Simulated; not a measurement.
## Single-point calculation, with input and output: C2H3Si (charge −1)

System: C2H3Si, charge −1.
Method: RKS B3LYP-D4/def2-TZVPPD.

The geometry is a minimum found at another level. The geometry comes from this level: PBE0-D4/def2-TZVPD.

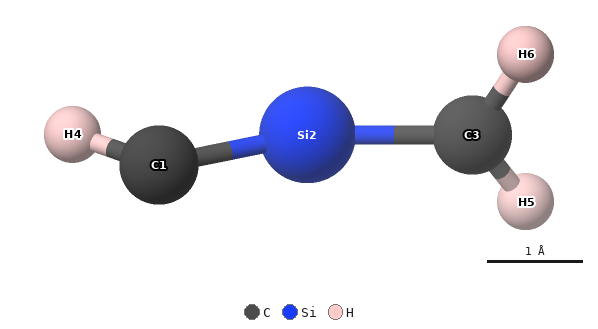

**Figure 1.** The input geometry (ball-and-stick view, seen at a tilt; atoms are numbered from 1 in the order of the input).

### Input file
```yaml
crystal:
  periodic: [false, false, false]
  atoms:
    - {symbol: C, position_ang: [-1.592592, -0.991747, -0.737158]}
    - {symbol: Si, position_ang: [-0.331759, -0.048787, -0.189263]}
    - {symbol: C, position_ang: [1.147337, 0.385157, 0.610078]}
    - {symbol: H, position_ang: [-2.438202, -0.654877, -1.335589]}
    - {symbol: H, position_ang: [2.077551, 0.469095, 0.056797]}
    - {symbol: H, position_ang: [1.137664, 0.841159, 1.595134]}
basis:
  gaussian: {orbitals: "def2-TZVPPD.json"}
total_charge: -1
hamiltonian: {xc: {name: B3LYP}, dispersion: d4}
```

Run on 2 threads of Arm Neoverse V1, 23 GiB of memory available, shared host.

Launch command:
```bash
dft run in.yaml --threads 2 --pin off --events-out ev --progress --plain --max-ram 4352MiB
```

### Output
```
Functional definition: B3LYP
  name "B3LYP"
  cite "Stephens, Devlin, Chabalowski & Frisch, J. Phys. Chem. 98, 11623 (1994) doi:10.1021/j100096a001"
  cite "Becke, Phys. Rev. A 38, 3098 (1988) doi:10.1103/PhysRevA.38.3098"
  cite "Lee, Yang & Parr, Phys. Rev. B 37, 785 (1988) doi:10.1103/PhysRevB.37.785"
  cite "Vosko, Wilk & Nusair, Can. J. Phys. 58, 1200 (1980) doi:10.1139/p80-159"
  parameter a0 = 0.2
  parameter ax = 0.72
  parameter ac = 0.81
  exchange = (1 - a0 - ax)*slater_x + ax*b88_x + a0*exact_x
  correlation = (1 - ac)*vwn_rpa_c + ac*lyp_c
840 factors; their error is unknown
mean field evaluation 1: about -9988.6816 eV, gradient 6.2e1 eV
mean field evaluation 2: about -9955.0274 eV, gradient 1.0e2 eV
mean field evaluation 4: about -9998.4242 eV, gradient 1.1e1 eV
mean field evaluation 8: about -9998.7381 eV, gradient 2.4e-1 eV
mean field evaluation 16: about -9998.7470 eV, gradient 1.5e-4 eV
mean field -9998.74700105 eV, -367.4471748946 hartree, gradient 2.2e-5 eV, S^2 0.000000; 0 other end points of the search recorded, 0 dependent functions left out
reference -9998.74725051 eV, -367.4471840620 hartree; 15, 15 occupied and 158, 158 virtual orbitals, 840 factors
Total energy: -9998.95630266 eV, -367.4548665866 hartree
```

### Summary

- outcome: converged
- total energy: −9998.9563 eV
- mean-field energy: −9998.7473 eV
- dispersion energy: −0.2091 eV
- SCF solution under orbital rotations: stable
- wall time: 2.4 s (CPU time 4.6 s)
- peak memory: 0.29 GiB
